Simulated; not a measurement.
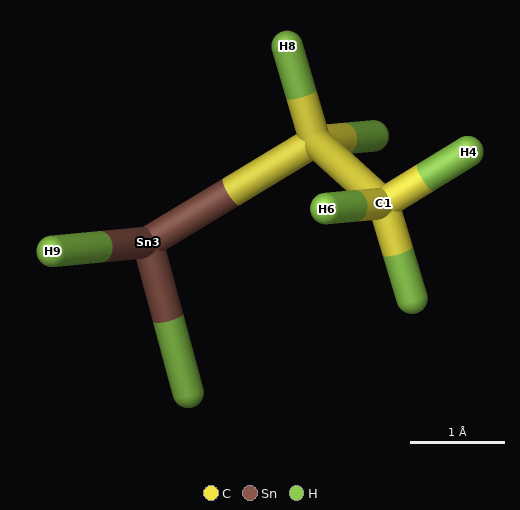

Fig. 1: The input geometry (stick view, seen at a tilt; atoms are numbered from 1 in the order of the input). Sticks mark near contacts. Bond lengths as drawn: C–C 1.52 Å, C–H 1.09 to 1.10 Å, C–Sn 2.17 Å and H–Sn 1.73 Å.

**Molecular dynamics of C2H7Sn (part 1 of 2)**

The run: molecular dynamics of C2H7Sn, multiplicity 2, SMILES C[CH2][SnH2]. Method and program: UKS PBE-d3bj/def2-SVP.

The geometry comes from this level: PBE0-D4/def2-TZVP. Figures and captions count atoms from 1; the log counts them from 0 in places.

Log:
```
Functional definition: PBE
  name "PBE"
  cite "Perdew, Burke & Ernzerhof, Phys. Rev. Lett. 77, 3865 (1996) doi:10.1103/PhysRevLett.77.3865"
  parent pbe
  parameter kappa = 0.804
  parameter beta = 0.06672455060314922
  exchange = pbe_x(kappa = kappa, mu = beta*pi^2/3)
  correlation = pbe_c(beta = beta)
1013 factors; their error is unknown
mean field evaluation 1: about -8002.4845 eV, gradient 4.4e1 eV
mean field evaluation 2: about -7955.7119 eV, gradient 9.0e1 eV
mean field evaluation 4: about -8012.9325 eV, gradient 4.9e0 eV
mean field evaluation 8: about -8013.0920 eV, gradient 2.6e-1 eV
mean field evaluation 16: about -8013.0636 eV, gradient 3.1e-4 eV
mean field -8013.06358744 eV, -294.4746553890 hartree, gradient 8.1e-5 eV, S^2 0.750954; 0 other end points of the search recorded, 0 dependent functions left out
the calculation of the forces begins
reference -8013.06362697 eV, -294.4746568414 hartree; 21, 20 occupied and 68, 69 virtual orbitals, 1013 factors
md step     0: t =     0.00 fs  T =   900.0 K  F+E_penalty+E_count = -8013.25084002 eV  E_kin = 1.163340 eV  (29 SCF iters)
these checks for a lower state are left out or cut short: starts, cluster_reference, orbital_swaps, neighbouring_geometries, increment
1013 factors; their error is unknown
mean field -8012.86818648 eV, -294.4674745361 hartree, gradient 1.2e-5 eV, S^2 0.750962; 0 other end points of the search recorded, 0 dependent functions left out
the calculation of the forces begins
reference -8012.86822589 eV, -294.4674759843 hartree; 21, 20 occupied and 68, 69 virtual orbitals, 1013 factors
md step     1: t =     1.00 fs  T =   728.5 K  F+E_penalty+E_count = -8013.05584144 eV  E_kin = 0.941606 eV  (31 SCF iters, 3 dispersion substeps)
[... from here on the SCF iterations and repeated set-up lines of each step are left out, up to the last step ...]
md step     2: t =     2.00 fs  T =   530.3 K  F+E_penalty+E_count = -8012.79846230 eV  E_kin = 0.685468 eV  (30 SCF iters, 3 dispersion substeps)
md step     3: t =     3.00 fs  T =   495.1 K  F+E_penalty+E_count = -8012.73211673 eV  E_kin = 0.640001 eV  (31 SCF iters, 3 dispersion substeps)
md step     4: t =     4.00 fs  T =   479.3 K  F+E_penalty+E_count = -8012.75718290 eV  E_kin = 0.619534 eV  (31 SCF iters, 3 dispersion substeps)
md step     5: t =     5.00 fs  T =   459.3 K  F+E_penalty+E_count = -8012.71753994 eV  E_kin = 0.593664 eV  (31 SCF iters, 3 dispersion substeps)
md step     6: t =     6.00 fs  T =   450.4 K  F+E_penalty+E_count = -8012.62132909 eV  E_kin = 0.582182 eV  (31 SCF iters, 3 dispersion substeps)
md step     7: t =     7.00 fs  T =   378.0 K  F+E_penalty+E_count = -8012.51364152 eV  E_kin = 0.488641 eV  (31 SCF iters, 3 dispersion substeps)
md step     8: t =     8.00 fs  T =   373.9 K  F+E_penalty+E_count = -8012.44679188 eV  E_kin = 0.483288 eV  (32 SCF iters, 3 dispersion substeps)
md step     9: t =     9.00 fs  T =   501.0 K  F+E_penalty+E_count = -8012.54630174 eV  E_kin = 0.647625 eV  (32 SCF iters, 3 dispersion substeps)
md step    10: t =    10.00 fs  T =   635.5 K  F+E_penalty+E_count = -8012.80554703 eV  E_kin = 0.821471 eV  (32 SCF iters, 3 dispersion substeps)
md step    11: t =    11.00 fs  T =   704.7 K  F+E_penalty+E_count = -8012.97649649 eV  E_kin = 0.910922 eV  (31 SCF iters, 3 dispersion substeps)
md step    12: t =    12.00 fs  T =   701.5 K  F+E_penalty+E_count = -8012.90301763 eV  E_kin = 0.906732 eV  (32 SCF iters, 3 dispersion substeps)
md step    13: t =    13.00 fs  T =   622.7 K  F+E_penalty+E_count = -8012.75524656 eV  E_kin = 0.804946 eV  (31 SCF iters, 3 dispersion substeps)
md step    14: t =    14.00 fs  T =   546.2 K  F+E_penalty+E_count = -8012.74662786 eV  E_kin = 0.706017 eV  (31 SCF iters, 3 dispersion substeps)
md step    15: t =    15.00 fs  T =   613.5 K  F+E_penalty+E_count = -8012.85137391 eV  E_kin = 0.793007 eV  (31 SCF iters, 3 dispersion substeps)
md step    16: t =    16.00 fs  T =   627.3 K  F+E_penalty+E_count = -8012.86024017 eV  E_kin = 0.810886 eV  (31 SCF iters, 3 dispersion substeps)
md step    17: t =    17.00 fs  T =   607.1 K  F+E_penalty+E_count = -8012.73121009 eV  E_kin = 0.784727 eV  (31 SCF iters, 3 dispersion substeps)
md step    18: t =    18.00 fs  T =   395.8 K  F+E_penalty+E_count = -8012.54523794 eV  E_kin = 0.511574 eV  (31 SCF iters, 3 dispersion substeps)
md step    19: t =    19.00 fs  T =   275.5 K  F+E_penalty+E_count = -8012.42831358 eV  E_kin = 0.356052 eV  (31 SCF iters, 3 dispersion substeps)
md step    20: t =    20.00 fs  T =   323.8 K  F+E_penalty+E_count = -8012.49170922 eV  E_kin = 0.418607 eV  (32 SCF iters, 3 dispersion substeps)
md step    21: t =    21.00 fs  T =   519.0 K  F+E_penalty+E_count = -8012.66913669 eV  E_kin = 0.670820 eV  (31 SCF iters, 3 dispersion substeps)
md step    22: t =    22.00 fs  T =   586.3 K  F+E_penalty+E_count = -8012.76034213 eV  E_kin = 0.757877 eV  (31 SCF iters, 3 dispersion substeps)
md step    23: t =    23.00 fs  T =   557.9 K  F+E_penalty+E_count = -8012.66719089 eV  E_kin = 0.721193 eV  (31 SCF iters, 3 dispersion substeps)
md step    24: t =    24.00 fs  T =   445.8 K  F+E_penalty+E_count = -8012.50499380 eV  E_kin = 0.576279 eV  (30 SCF iters, 3 dispersion substeps)
md step    25: t =    25.00 fs  T =   410.6 K  F+E_penalty+E_count = -8012.49162407 eV  E_kin = 0.530758 eV  (32 SCF iters, 3 dispersion substeps)
md step    26: t =    26.00 fs  T =   518.1 K  F+E_penalty+E_count = -8012.62465808 eV  E_kin = 0.669721 eV  (32 SCF iters, 3 dispersion substeps)
md step    27: t =    27.00 fs  T =   643.0 K  F+E_penalty+E_count = -8012.70435342 eV  E_kin = 0.831110 eV  (31 SCF iters, 3 dispersion substeps)
md step    28: t =    28.00 fs  T =   583.2 K  F+E_penalty+E_count = -8012.62409986 eV  E_kin = 0.753828 eV  (31 SCF iters, 3 dispersion substeps)
md step    29: t =    29.00 fs  T =   501.6 K  F+E_penalty+E_count = -8012.43239841 eV  E_kin = 0.648342 eV  (32 SCF iters, 3 dispersion substeps)
md step    30: t =    30.00 fs  T =   378.7 K  F+E_penalty+E_count = -8012.29065333 eV  E_kin = 0.489454 eV  (32 SCF iters, 3 dispersion substeps)
md step    31: t =    31.00 fs  T =   518.3 K  F+E_penalty+E_count = -8012.43769126 eV  E_kin = 0.669922 eV  (32 SCF iters, 3 dispersion substeps)
md step    32: t =    32.00 fs  T =   837.6 K  F+E_penalty+E_count = -8012.77958979 eV  E_kin = 1.082743 eV  (31 SCF iters, 3 dispersion substeps)
md step    33: t =    33.00 fs  T =   919.5 K  F+E_penalty+E_count = -8012.94469697 eV  E_kin = 1.188575 eV  (31 SCF iters, 3 dispersion substeps)
md step    34: t =    34.00 fs  T =   835.5 K  F+E_penalty+E_count = -8012.78830284 eV  E_kin = 1.079995 eV  (31 SCF iters, 3 dispersion substeps)
md step    35: t =    35.00 fs  T =   669.4 K  F+E_penalty+E_count = -8012.58775601 eV  E_kin = 0.865321 eV  (31 SCF iters, 3 dispersion substeps)
md step    36: t =    36.00 fs  T =   690.1 K  F+E_penalty+E_count = -8012.61844118 eV  E_kin = 0.891968 eV  (31 SCF iters, 3 dispersion substeps)
md step    37: t =    37.00 fs  T =   858.6 K  F+E_penalty+E_count = -8012.77700684 eV  E_kin = 1.109807 eV  (31 SCF iters, 3 dispersion substeps)
md step    38: t =    38.00 fs  T =   951.8 K  F+E_penalty+E_count = -8012.80039060 eV  E_kin = 1.230241 eV  (30 SCF iters, 3 dispersion substeps)
md step    39: t =    39.00 fs  T =   814.8 K  F+E_penalty+E_count = -8012.59976903 eV  E_kin = 1.053218 eV  (31 SCF iters, 3 dispersion substeps)
md step    40: t =    40.00 fs  T =   559.5 K  F+E_penalty+E_count = -8012.28399103 eV  E_kin = 0.723246 eV  (32 SCF iters, 3 dispersion substeps)
md step    41: t =    41.00 fs  T =   494.2 K  F+E_penalty+E_count = -8012.11470301 eV  E_kin = 0.638740 eV  (32 SCF iters, 3 dispersion substeps)
md step    42: t =    42.00 fs  T =   692.9 K  F+E_penalty+E_count = -8012.32299429 eV  E_kin = 0.895601 eV  (31 SCF iters, 3 dispersion substeps)
md step    43: t =    43.00 fs  T =   958.3 K  F+E_penalty+E_count = -8012.68258190 eV  E_kin = 1.238681 eV  (31 SCF iters, 3 dispersion substeps)
md step    44: t =    44.00 fs  T =  1062.0 K  F+E_penalty+E_count = -8012.80598233 eV  E_kin = 1.372699 eV  (30 SCF iters, 3 dispersion substeps)
md step    45: t =    45.00 fs  T =   933.3 K  F+E_penalty+E_count = -8012.59815105 eV  E_kin = 1.206325 eV  (31 SCF iters, 3 dispersion substeps)
md step    46: t =    46.00 fs  T =   744.7 K  F+E_penalty+E_count = -8012.36591406 eV  E_kin = 0.962580 eV  (31 SCF iters, 3 dispersion substeps)
md step    47: t =    47.00 fs  T =   802.6 K  F+E_penalty+E_count = -8012.45662641 eV  E_kin = 1.037450 eV  (31 SCF iters, 3 dispersion substeps)
md step    48: t =    48.00 fs  T =   919.6 K  F+E_penalty+E_count = -8012.71461146 eV  E_kin = 1.188621 eV  (31 SCF iters, 3 dispersion substeps)
md step    49: t =    49.00 fs  T =   977.9 K  F+E_penalty+E_count = -8012.81051013 eV  E_kin = 1.264051 eV  (31 SCF iters, 3 dispersion substeps)
these checks for a lower state are left out or cut short: starts, cluster_reference, orbital_swaps, neighbouring_geometries, increment
1013 factors; their error is unknown
mean field -8012.46835988 eV, -294.4527811793 hartree, gradient 1.7e-5 eV, S^2 0.751104; 0 other end points of the search recorded, 0 dependent functions left out
the calculation of the forces begins
reference -8012.46839950 eV, -294.4527826353 hartree; 21, 20 occupied and 68, 69 virtual orbitals, 1013 factors
1013 factors; their error is unknown
mean field evaluation 416: about -8012.4513 eV, gradient 3.0e0 eV
mean field -8012.46835988 eV, -294.4527811793 hartree, gradient 1.9e-5 eV, S^2 0.751104; 1 other end points of the search recorded, 0 dependent functions left out
the calculation of the forces begins
reference -8012.46839950 eV, -294.4527826353 hartree; 21, 20 occupied and 68, 69 virtual orbitals, 1013 factors
md step    50: t =    50.00 fs  T =   941.4 K  F+E_penalty+E_count = -8012.65063554 eV  E_kin = 1.216896 eV  (31 SCF iters, 3 dispersion substeps)
```

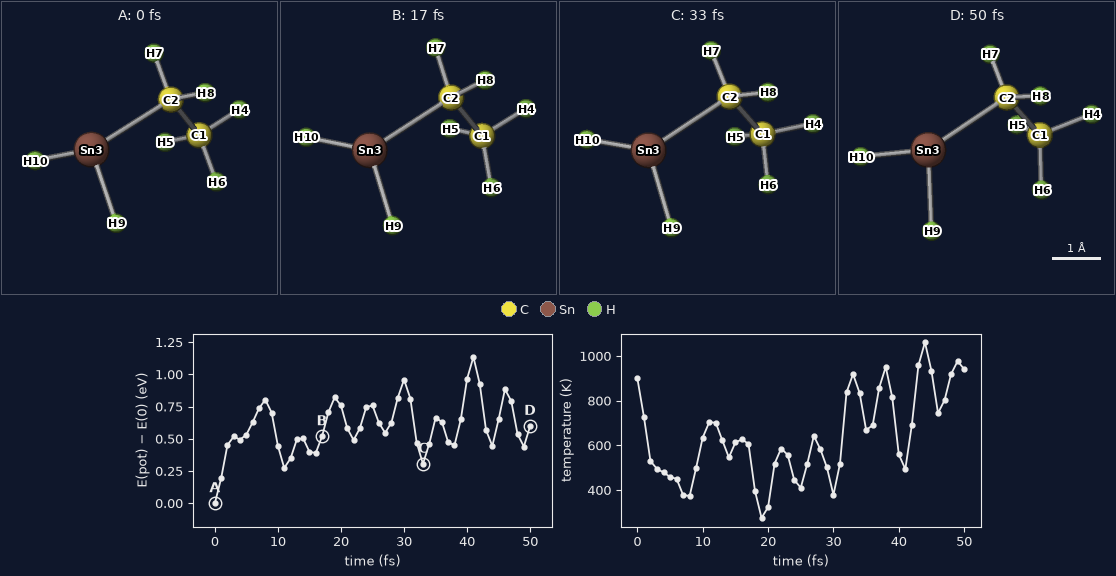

Fig. 2: Frames of the molecular dynamics (ball-and-stick, seen at a tilt) above the curves, on which the letters mark them. The trajectory kept here has 51 frames over 50 fs. The temperature starts at 900 K, ranges from 275 to 1062 K and averages 739 K over the second half. The potential energy ends 0.600 eV above its first value. After an unweighted best fit of the last frame on the first, the root-mean-square displacement is 0.28 Å.

```
Total energy: -8012.65067516 eV, -294.4594811425 hartree
Atom 0 at    -1.010918     0.567047    -0.339664 Å, force    -1.576629    -0.519477     0.220018 eV/Å
Atom 1 at     0.107923    -0.513047    -0.444963 Å, force    -1.564839     0.410023     1.461715 eV/Å
Atom 2 at     1.618150    -0.338468     1.148807 Å, force     1.349360     1.282814    -0.287609 eV/Å
Atom 3 at    -1.961767     0.106357    -0.890423 Å, force     1.339340     0.999845     1.095914 eV/Å
Atom 4 at    -0.725300     1.460932    -0.909538 Å, force     0.091462     0.300004    -0.212662 eV/Å
Atom 5 at    -1.319299     0.983374     0.707387 Å, force     0.357400    -0.984619    -1.275815 eV/Å
Atom 6 at     0.547192    -0.346414    -1.438048 Å, force     0.350342    -0.903332    -0.156410 eV/Å
Atom 7 at    -0.353470    -1.511745    -0.157616 Å, force     0.598713     0.526686    -1.006518 eV/Å
Atom 8 at     1.146557     0.279925     2.689350 Å, force    -0.579655    -0.214235     0.386769 eV/Å
Atom 9 at     2.657595     1.197307     0.902628 Å, force    -0.365495    -0.897710    -0.225402 eV/Å
Dipole moment:    -0.272469    -0.164681    -0.194446 e Å
```

Cost: the run behind this (10 atoms in its input) took 55 s of wall time on 4 threads of Arm Neoverse V2. Launch command: `dft run in.yaml --threads 4 --pin off --events-out ev --progress --plain --max-ram 10444MiB`. The host was shared, and the program was a development build.
